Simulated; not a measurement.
## Screened interactions in MnO2 (Pyrolusite)

Aim: U, U′ and J for the Mn d shell of MnO2 (Pyrolusite).

Main program and level: unnamed code; non-magnetic LDA, then constrained RPA, plane waves, PAW.

## 1. Starting point

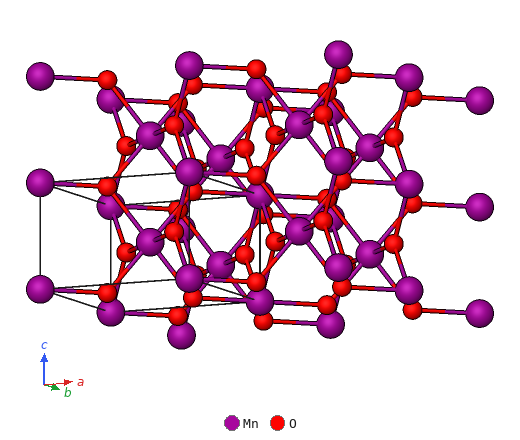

The starting structure, seen from a free direction (manganese purple, oxygen red). 2×2×2 cells are drawn. Some periodic images of atoms are drawn too.

The cell and positions come from the Crystallography Open Database and are kept as given unless a step says otherwise. The program's search for lower electronic states was switched off, so nothing shows that the state found is the lowest. The default PAW set here is soft_2. Its files were made with PBE.

## 2. LDA bands and orbital weights

This step: DFT, LDA, plane waves, PAW.

input.yaml reads:

```yaml
crystal:
  lattice:
    - [2.19915, 2.19915, 3.11006776]
    - [-2.19915, -2.19915, 3.11006776]
    - [2.03151778, -2.03151778, 0.0]
  atoms:
    - { symbol: Mn, position: [0.0, 0.0, 0.0] }
    - { symbol: Mn, position: [0.5, 0.5, 0.5] }
    - { symbol: O, position: [0.30515, 0.30515, 0.0] }
    - { symbol: O, position: [0.19485, 0.80515, 0.5] }
    - { symbol: O, position: [0.69485, 0.69485, 0.0] }
    - { symbol: O, position: [0.80515, 0.19485, 0.5] }
kpoints:
  mp_grid: { grid: [8, 8, 12] }
  band_path:
    path:
      - [[0.0, 0.0, 0.0], [0.0, 0.5, 0.0], [0.5, 0.5, 0.0], [0.0, 0.0, 0.0], [0.0, 0.0, 0.5], [0.0, 0.5, 0.5], [0.5, 0.5, 0.5], [0.0, 0.0, 0.5]]
      - [[0.0, 0.5, 0.0], [0.0, 0.5, 0.5]]
      - [[0.5, 0.5, 0.0], [0.5, 0.5, 0.5]]
    npoints: 10
hamiltonian:
  xc: lda
scf:
  occupations: { method: gaussian, width: 0.08 }
  n_extra_bands: 24
  max_iter: 150
  lower_state_search: "off"
output:
  eigenvalues: true
  fatbands: true
  write_density: true
  write_potential: true
  elf: true
  volumetric_format: npy
```

The run is started by

```bash
$ dft run input.yaml --threads 8 --pin off --max-ram 14745MiB --backend cpu --events-out ev --progress --plain --runs-dir out
```

Numbers of over 12 decimals in the logs are rounded to 6 here.

The program printed:

```text
scf.n_extra_bands = 24 over 27 filled bands (N_el = 54.0): the run solves 51 bands
Engine: dft, aarch64-unknown-linux-gnu
Pseudopotentials: kind: paw
Pseudopotential: Mn, paw, valence charge 15, recommended cutoff 420 eV (normal), Mn.paw
Pseudopotential: O, paw, valence charge 6, recommended cutoff 420 eV (normal), O.paw
Functional definition: SPW92
  exchange = slater_x
  correlation = pw_c
Crystal: 6 atoms, lattice volume = 55.578 Å³
Basis set: ecut = 420 eV, 1073 PW (Γ)
Bands: 51, of which v1, the nominal top of the filled ones, is band 27 counted from 1 (26 counted from 0)
Symmetry: 16 space group operations
Space group: P42/mnm (ITA 136), of the structure as read, at distance tolerance 3.8e-5 Å
k-points: 105 of 768
Non-local potential: Mn, projectors of the file, l = 0: 3, l = 1: 2, l = 2: 3, l = 3: 1
Non-local potential: O, projectors of the file, l = 0: 2, l = 1: 2, l = 2: 1
PAW form: soft (Blöchl's): semilocal exchange-correlation on the pseudo side does not see the compensation charge
PAW frozen core: Mn, regenerated for the run's functional, and the local potential with it (the file was generated under x = pbe(κ = 0.804, μ = 0.219515), c = pbe(β = 0.066725))
PAW frozen core: O, regenerated for the run's functional, and the local potential with it (the file was generated under x = pbe(κ = 0.804, μ = 0.219515), c = pbe(β = 0.066725))
PAW one-centre angular grid: Mn, 590 points (default); XC on 64 Gauss nodes
PAW one-centre angular grid: O, 110 points (default); XC on 64 Gauss nodes
Initial density: superposition of atomic densities (neutral atoms: chi_scale 0, normalization atom), corrected by the library's trained network
Initial wavefunctions: pseudopotential atomic-orbital guess
Functional: x = slater, c = lda
SCF iter   1: F=—  HF=-9902.740502 eV  |F-HF|=—  |Δ(HF+E_count)|=         —  Δρ=2.17e-2  dr2=1.86e-1  ethr=1.77e-3  ⟨swp⟩=5.4  Hψ=21019  notcnv=0  defer=692
preconditioner: auto → LDOS  [metal: Δε(μ)=0.002 eV  Ē_g=19.987 eV  σ=0.080 eV  W_gap=0.02  n_scr=18 (ndim 8)  ℏωp=30.7 eV  f_vac=0.033  D(μ)=10.29/eV (n_scr^D=180)  β→1.0]
SCF iter   2: F=—  HF=-9902.708042 eV  |F-HF|=—  |Δ(HF+E_count)|=   3.25e-2  Δρ=1.30e-2  dr2=4.66e-2  ethr=3.44e-4  ⟨swp⟩=2.3  Hψ=8782  notcnv=0  defer=1784
SCF iter   3: F=—  HF=-9902.694188 eV  |F-HF|=—  |Δ(HF+E_count)|=   1.39e-2  Δρ=4.28e-3  dr2=3.35e-3  ethr=8.64e-5  ⟨swp⟩=2.0  Hψ=7140  notcnv=0  defer=1784
SCF iter   4: F=—  HF=-9902.693389 eV  |F-HF|=—  |Δ(HF+E_count)|=   7.98e-4  Δρ=2.60e-3  dr2=1.42e-3  ethr=6.21e-6  ⟨swp⟩=2.0  Hψ=6590  notcnv=0  defer=1784
SCF iter   5: F=—  HF=-9902.693096 eV  |F-HF|=—  |Δ(HF+E_count)|=   2.94e-4  Δρ=8.71e-4  dr2=3.50e-4  ethr=2.64e-6  ⟨swp⟩=1.0  Hψ=3571  notcnv=0  defer=1784
SCF iter   6: F=—  HF=-9902.693060 eV  |F-HF|=—  |Δ(HF+E_count)|=   3.55e-5  Δρ=3.41e-4  dr2=4.46e-5  ethr=6.48e-7  ⟨swp⟩=1.0  Hψ=3571  notcnv=0  defer=1784
SCF iter   7: F=—  HF=-9902.693053 eV  |F-HF|=—  |Δ(HF+E_count)|=   7.44e-6  Δρ=1.12e-4  dr2=4.18e-6  ethr=8.27e-8  ⟨swp⟩=1.0  Hψ=3571  notcnv=0  defer=1784
SCF iter   8: F=-9902.693052 eV  HF=-9902.693052 eV  |F-HF|=5.53e-8  |Δ(HF+E_count)|=   5.46e-7  Δρ=1.31e-5  dr2=9.48e-8  ethr=1.85e-10  ⟨swp⟩=9.1  Hψ=26898  notcnv=0
SCF 1 converged in 8 iterations: F = -9902.693052 eV  dr2 = 9.48e-8
  greatest PAW one-centre occupation: 1.000 electrons in one spin orbital (limit 2), on the Mn atom at site 1 (counted from 0), in its partial waves of l = 0
NSCF: frozen V_eff on 93 k-points
SCF converged after 8 iterations
Free energy (F): -9902.693052 eV
Harris-Foulkes:  -9902.693052 eV  (|F-HF|=5.53e-8)
Internal energy: -9902.657313 eV  (E = F + TS)
E sigma→0 (E₀):  -9902.675183 eV
Entropy (-TS):   -0.035739 eV (-5.956 meV/atom)
Fermi energy:    10.518110 eV
--- Per-component energies (eV) ---
  E_band       = -587.063569
  E_kinetic    = 1296.259075
  E_local      = -5473.791297  (includes V_loc(G=0)·N_el)
  E_nonlocal   = 676.531131
  E_hartree    = 2147.221872
  E_xc         = -514.104868
  E_vxc        = -661.249154  (∫ρ·V_xc dr)
  E_paw        = -3057.982492  (= ΣΔE_a)
  E_vpaw       = -719.245011  (= ΣTr[D̂ρ^β])
  E_aug_tail   = 0.009873  (compensation charges beyond the density's cutoff)
  E_ewald      = -4977.956201
  E_core_change = 1.155592  (= ΣΔE_core)
  E_smearing   = -0.035739  (= −TS)
  E_closure    = 0.000000  (closes the sum)
  Σ components = -9902.693052   (vs F -9902.693052, Δ=0.00e0)
--- Band table (eV; the first three rows and the last of 105) ---
  k-point 0: bands = [... 23 lower, 9.2977, 9.5265, 9.8561, 9.8561, 9.9199, 10.0175, 11.5442, 11.8634, ... 20 higher]
  k-point 1: bands = [... 23 lower, 9.3276, 9.8020, 9.9060, 9.9732, 10.1446, 10.1446, 11.6661, 11.8237, ... 20 higher]
  k-point 2: bands = [... 23 lower, 9.3232, 9.6771, 10.0592, 10.1646, 10.5869, 10.5869, 11.7069, 11.9552, ... 20 higher]
  k-point 104: bands = [... 23 lower, 8.5614, 10.3623, 10.3623, 10.4648, 10.4648, 10.9096, 10.9096, 13.2231, ... 20 higher]
```

Elapsed: 3.8 s, on 8 threads of Arm Neoverse V2, shared host; peak memory 0.55 GiB; 27 s of CPU time.

The electronic bands at the labelled points (eV, zero at the Fermi level):

```tsv
point	band 25	band 26	band 27	band 28	band 29	band 30	band 31	band 32
Γ	-0.99	-0.66	-0.66	-0.60	-0.50	1.03	1.35	3.56
X	-0.27	-0.27	-0.03	-0.03	0.56	0.56	3.05	3.05
M	-0.92	-0.92	-0.65	-0.65	1.00	1.00	2.58	2.58
Γ	-0.99	-0.66	-0.66	-0.60	-0.50	1.03	1.35	3.56
Z	-0.08	-0.08	0.12	0.12	1.00	1.00	2.24	2.24
R	-1.03	-1.03	-0.07	-0.07	1.10	1.10	1.50	1.50
A	-0.16	-0.16	-0.05	-0.05	0.39	0.39	2.70	2.70
Z	-0.08	-0.08	0.12	0.12	1.00	1.00	2.24	2.24
jump to X	-0.27	-0.27	-0.03	-0.03	0.56	0.56	3.05	3.05
R	-1.03	-1.03	-0.07	-0.07	1.10	1.10	1.50	1.50
jump to M	-0.92	-0.92	-0.65	-0.65	1.00	1.00	2.58	2.58
A	-0.16	-0.16	-0.05	-0.05	0.39	0.39	2.70	2.70
```

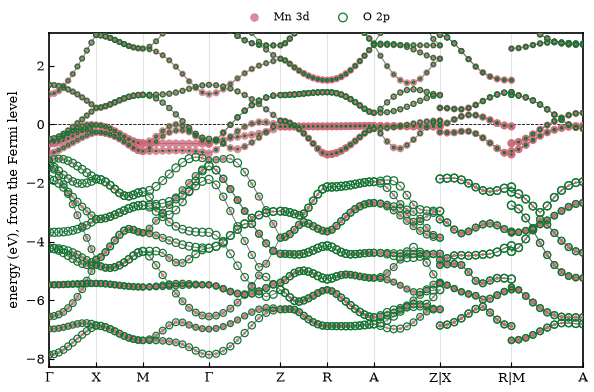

Electronic bands along the path; dots are coloured as in the legend, and their area grows with the weight.

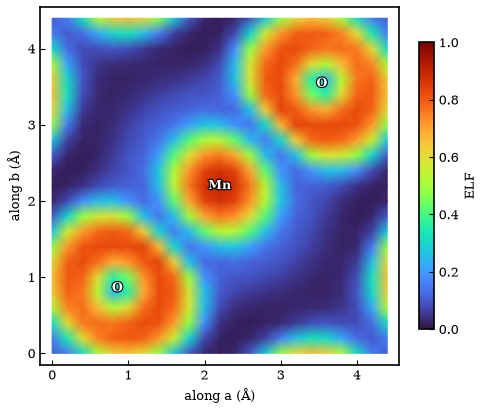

ELF in the ab plane at fractional z = 0.000, with atoms of Mn and O within 0.2 Å of it. It is the smooth field of the valence electrons, not physical close to the nuclei. The map starts off the cell's origin, so that atoms lie inside it.

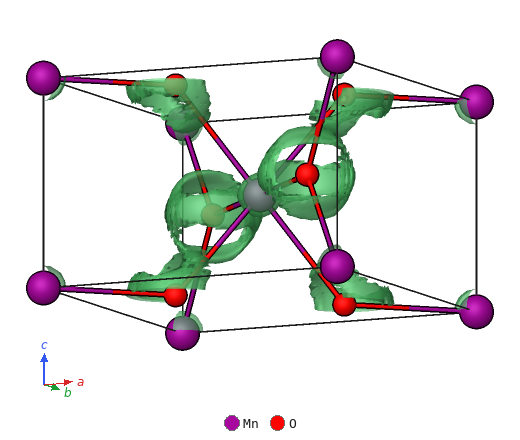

Surface of ELF = 0.82.

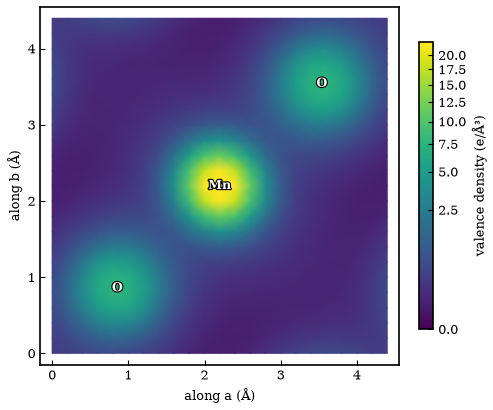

Valence density in the ab plane at fractional z = 0.000, with atoms of Mn and O within 0.2 Å of it. It is the smooth field of the valence electrons, not physical close to the nuclei. The map starts off the cell's origin, so that atoms lie inside it. The colour scale is stretched toward low values.

## 3. Constrained RPA: Mn d, bands v3 to c7, 4×4×6 mesh, medium accuracy

Constrained RPA screens the interaction with every transition except those inside the target bands, which a later many-body model would treat itself.

This step: constrained RPA on LDA, plane waves, PAW.

input.yaml, the sections that differ from step 2:

```yaml
kpoints:
  mp_grid: { grid: [8, 8, 12] }
output:
  crpa:
    kmesh: [4, 4, 6]
    target_bands: [v3, c7]
    projections: [{ species: Mn, l: d, shell: 3 }]
  local_orbitals:
    kmesh: [8, 8, 12]
    orbitals: [{ species: Mn, l: d, shell: 3 }]
    window: { bands: [v3, c7] }
    seedname: lo
# crystal, hamiltonian, scf: as in step 2
```

The program printed:

```text
[...]
Crystal: 6 atoms, lattice volume = 55.578 Å³
Basis set: ecut = 420 eV, 1073 PW (Γ)
Bands: 51, of which v1, the nominal top of the filled ones, is band 27 counted from 1 (26 counted from 0)
[... 1 set-up line as in the run before ...]
[...]
k-points: 105 of 768
[...]
SCF iter   1: F=—  HF=-9902.740501 eV  |F-HF|=—  |Δ(HF+E_count)|=         —  Δρ=2.17e-2  dr2=1.86e-1  ethr=1.77e-3  ⟨swp⟩=5.4  Hψ=21019  notcnv=0  defer=692
[...]
SCF iter   8: F=-9902.693052 eV  HF=-9902.693052 eV  |F-HF|=5.54e-8  |Δ(HF+E_count)|=   5.46e-7  Δρ=1.31e-5  dr2=9.48e-8  ethr=1.85e-10  ⟨swp⟩=9.0  Hψ=26791  notcnv=0
SCF 1 converged in 8 iterations: F = -9902.693052 eV  dr2 = 9.48e-8
[...]
NSCF: frozen V_eff on 109 k-points
[...]
cRPA screening: q 1/96
cRPA screening: q 2/96
cRPA screening: q 4/96 (q-point 3)
cRPA screening: q 6/96 (q-point 4)
cRPA screening: q 7/96
cRPA screening: q 11/96 (q-point 8)
cRPA screening: q 15/96 (q-point 9)
cRPA screening: q 19/96 (q-point 10)
cRPA screening: q 23/96 (q-point 11)
cRPA screening: q 27/96 (q-point 12)
cRPA screening: q 31/96 (q-point 13)
cRPA screening: q 33/96 (q-point 14)
cRPA screening: q 37/96 (q-point 15)
cRPA screening: q 41/96 (q-point 16)
cRPA screening: q 43/96 (q-point 31)
cRPA screening: q 45/96 (q-point 32)
cRPA screening: q 47/96 (q-point 33)
cRPA screening: q 49/96 (q-point 34)
cRPA screening: q 51/96 (q-point 35)
cRPA screening: q 53/96 (q-point 36)
cRPA screening: q 55/96 (q-point 37)
cRPA screening: q 59/96 (q-point 38)
cRPA screening: q 63/96 (q-point 39)
cRPA screening: q 67/96 (q-point 40)
cRPA screening: q 71/96 (q-point 41)
cRPA screening: q 75/96 (q-point 42)
cRPA screening: q 79/96 (q-point 43)
cRPA screening: q 81/96 (q-point 44)
cRPA screening: q 85/96 (q-point 45)
cRPA screening: q 89/96 (q-point 46)
cRPA screening: q 91/96 (q-point 61)
cRPA screening: q 92/96 (q-point 62)
cRPA screening: q 94/96 (q-point 63)
cRPA screening: q 96/96 (q-point 64)
SCF converged after 8 iterations
Free energy (F): -9902.693052 eV
[...]
Internal energy: -9902.657313 eV  (E = F + TS)
E sigma→0 (E₀):  -9902.675183 eV
Entropy (-TS):   -0.035739 eV (-5.956 meV/atom)
Fermi energy:    10.518110 eV
[...]
--- Band table (eV; the first three rows and the last of 105) ---
  k-point 0: bands = [... 23 lower, 9.2977, 9.5265, 9.8561, 9.8561, 9.9199, 10.0175, 11.5442, 11.8634, ... 20 higher]
  k-point 1: bands = [... 23 lower, 9.3276, 9.8020, 9.9060, 9.9732, 10.1446, 10.1446, 11.6661, 11.8237, ... 20 higher]
  k-point 2: bands = [... 23 lower, 9.3232, 9.6771, 10.0592, 10.1646, 10.5869, 10.5869, 11.7069, 11.9552, ... 20 higher]
  k-point 104: bands = [... 23 lower, 8.5614, 10.3623, 10.3623, 10.4648, 10.4648, 10.9096, 10.9096, 13.2231, ... 20 higher]
--- cRPA (band scheme, projected local orbitals): target bands 25..34 (1-based), 10 Wannier function(s), 4×4×6 mesh, 68 bands' worth read of 73 solved, ecut_chi 136.0 eV, v(q+G=0) probe_charge, pair densities all_electron ---
  bands read: the sum over 68 bands ends inside a degenerate multiplet in 2 slots, whose members it reads at an even weight; the widest, k=2: bands 68 to 69 (counted from 1) at 1/2 each
  χ-basis size per q: N_G = 190..208
  window electrons = 6.0000, filled by tetrahedron_uncorrected; constrained ε̄⁻¹(q = 0, 0) head = 0.160958; min gauge Gram eig = 0.5075
  Kanamori averages over each shell's own Wannier functions (sites counted from 0, functions from 1):
  Each shell's averages of U are screened by what lies outside the whole window alone: parameters of one model of all the shells.
    Site 0, 3D, 5 of 5 d orbitals (Wannier functions 1, 2, 3, 4, 5; wannier90's mr 1, 2, 3, 4, 5):
      screened: U = 3.0956 eV, U' = 2.2207 eV, J = 0.4155 eV
      screened, to within: U = 7.1e-3 eV, U' = 7.1e-3 eV, J = 7.0e-4 eV
      bare: V = 17.5882 eV, V' = 16.3288 eV, J = 0.5585 eV
[...]
screened: U = 3.0657 eV, U' = 2.2281 eV, J = 0.4229 eV
      screened, to within: U = 6.9e-3 eV, U' = 6.9e-3 eV, J = 7.5e-4 eV
      bare: V = 17.4852 eV, V' = 16.3545 eV, J = 0.5842 eV
  Hermiticity witness max|P − P†| over intra, direct and exchange elements: 8.88e-15 eV (screened), 1.04e-17 eV (bare)
  Reality witness max|Im| over intra, direct and exchange elements: 1.10e-11 eV (screened), 3.98e-12 eV (bare)
```

The job ended after 8.1 min (8 threads; peak memory 0.82 GiB; 62 min of CPU time).

Numbers from this step:

* U: 3.096 eV
* U prime (inter-orbital): 2.221 eV
* J: 0.4155 eV
* bare V: 17.59 eV
* bare J: 0.5585 eV
* stated bound on U: 0.007082 eV
* U over bare V: 0.1760
* electrons in the window: 6.000
* head of the constrained inverse dielectric matrix: 0.1610
* least eigenvalue of the projection's overlap: 0.5075
* target functions: 10
* bands in the sums: 68
* r.m.s. miss of the model bands: 0.001121 eV
* width of the target bands: 5.416 eV
* weight of the projected orbitals in the window: 0.7118

On the Mn d shell, screening brings the on-site interaction from 17.6 eV down to U = 3.10 eV.

Kanamori averages over each shell's functions. Crpa shells, by row:

```tsv
site	element	shell	orbitals	U (eV)	U' (eV)	J (eV)	bare V (eV)	bare V' (eV)	bare J (eV)	bound on U (eV)
1	Mn	3D	5	3.096	2.221	0.4155	17.59	16.33	0.5585	0.007082
2	Mn	3D	5	3.066	2.228	0.4229	17.49	16.35	0.5842	0.006893
```

Projected local orbitals of the target window. The electronic bands at the labelled points (eV, zero at the Fermi level; # counts the bands kept):

```tsv
point	#1	#2	#3	#4	#5	#6	#7	#8
Γ	-0.99	-0.66	-0.66	-0.60	-0.50	1.03	1.35	3.56
X	-0.27	-0.27	-0.03	-0.03	0.56	0.56	3.05	3.05
M	-0.92	-0.92	-0.65	-0.65	1.00	1.00	2.58	2.58
Γ	-0.99	-0.66	-0.66	-0.60	-0.50	1.03	1.35	3.56
Z	-0.08	-0.08	0.12	0.12	1.00	1.00	2.24	2.24
R	-1.03	-1.03	-0.07	-0.07	1.10	1.10	1.50	1.50
A	-0.16	-0.16	-0.05	-0.05	0.39	0.39	2.70	2.70
Z	-0.08	-0.08	0.12	0.12	1.00	1.00	2.24	2.24
jump to X	-0.27	-0.27	-0.03	-0.03	0.56	0.56	3.05	3.05
R	-1.03	-1.03	-0.07	-0.07	1.10	1.10	1.50	1.50
jump to M	-0.92	-0.92	-0.65	-0.65	1.00	1.00	2.58	2.58
A	-0.16	-0.16	-0.05	-0.05	0.39	0.39	2.70	2.70
```

The same for Kohn-Sham, solved directly:

```tsv
point	#1	#2	#3	#4	#5	#6	#7	#8
Γ	-0.99	-0.66	-0.66	-0.60	-0.50	1.03	1.35	3.56
X	-0.27	-0.27	-0.03	-0.03	0.56	0.56	3.05	3.05
M	-0.92	-0.92	-0.65	-0.65	1.00	1.00	2.58	2.58
Γ	-0.99	-0.66	-0.66	-0.60	-0.50	1.03	1.35	3.56
Z	-0.08	-0.08	0.12	0.12	1.00	1.00	2.24	2.24
R	-1.03	-1.03	-0.07	-0.07	1.10	1.10	1.50	1.50
A	-0.16	-0.16	-0.05	-0.05	0.39	0.39	2.70	2.70
Z	-0.08	-0.08	0.12	0.12	1.00	1.00	2.24	2.24
X	-0.27	-0.27	-0.03	-0.03	0.56	0.56	3.05	3.05
R	-1.03	-1.03	-0.07	-0.07	1.10	1.10	1.50	1.50
M	-0.92	-0.92	-0.65	-0.65	1.00	1.00	2.58	2.58
A	-0.16	-0.16	-0.05	-0.05	0.39	0.39	2.70	2.70
```

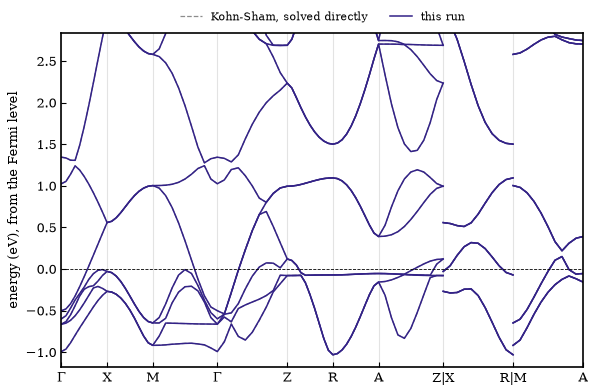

Electronic bands along the path; dashed: Kohn-Sham, solved directly.

Onsite levels, by row:

```tsv
orbital	level less Fermi level (eV)
Mn1 dz2	2.554
Mn1 dxz	0.266
Mn1 dyz	0.266
Mn1 dx2-y2	2.773
Mn1 dxy	0.1047
Mn2 dz2	0.5491
Mn2 dxz	1.521
Mn2 dyz	1.521
Mn2 dx2-y2	0.2631
Mn2 dxy	2.109
```

Largest distinct elements between sites. Hoppings, by row:

```tsv
from	to	cell	distance (Å)	t (eV)
Mn1 dz2	Mn1 dxy	0 0 -1	2.873	0.335
Mn2 dz2	Mn2 dz2	0 0 -1	2.873	-0.3047
Mn2 dxy	Mn1 dxy	1 0 0	3.426	0.2871
Mn1 dz2	Mn2 dxy	0 0 -1	3.426	0.283
Mn1 dx2-y2	Mn2 dxy	0 -1 0	3.426	-0.2684
Mn2 dxy	Mn2 dxy	0 0 1	2.873	0.2442
Mn2 dx2-y2	Mn1 dx2-y2	1 0 1	3.426	0.2387
Mn1 dz2	Mn2 dxz	-1 -1 0	3.426	0.2118
Mn2 dz2	Mn1 dz2	1 1 1	3.426	0.1952
Mn2 dz2	Mn2 dxy	0 0 1	2.873	0.1946
Mn1 dyz	Mn1 dxz	0 0 1	2.873	0.1936
Mn2 dx2-y2	Mn2 dx2-y2	0 0 -1	2.873	-0.1891
```

## 4. Summary of results

| Property | Result |
| --- | --- |
| Mn d | U 3.10 eV, U′ 2.22 eV, J 0.42 eV, bare V 17.6 eV |
| method | constrained RPA on non-magnetic LDA, 4×4×6 mesh, static; search for lower states off |

What this shows: For Mn d, screening cuts the on-site interaction from 17.59 eV to 3.10 eV (18 %), while J goes only from 0.56 eV to 0.42 eV: the monopole is screened far more than the multipoles. U − 2J differs from U′ by +0.04 eV, so the Kanamori relation holds well. U is 0.57 times the width of the target bands. The parent state is non-magnetic and the interaction static (zero frequency); U depends on the window and the orbitals, so it belongs to this model alone. The bands cross the Fermi level under this constraint, which need not be the crystal's state: magnetic order, correlation or a lattice distortion may open a gap.

[Paths, hosts, dates, memory and timing lines, banners, echoed tables and standing remarks are left out of the program output.]

[Logs are printed without paths, hosts, clocks, repeated set-up lines and the standing remarks that a program may print on its own settings, such as how far it seeks lower states.]

[Runs of the session that timed out or met a known fault of the program may be left out.]

[Hosts, paths, dates, database ids (printed as entryN), source tags and the programs' standing remarks are cut or masked in the printed files.]
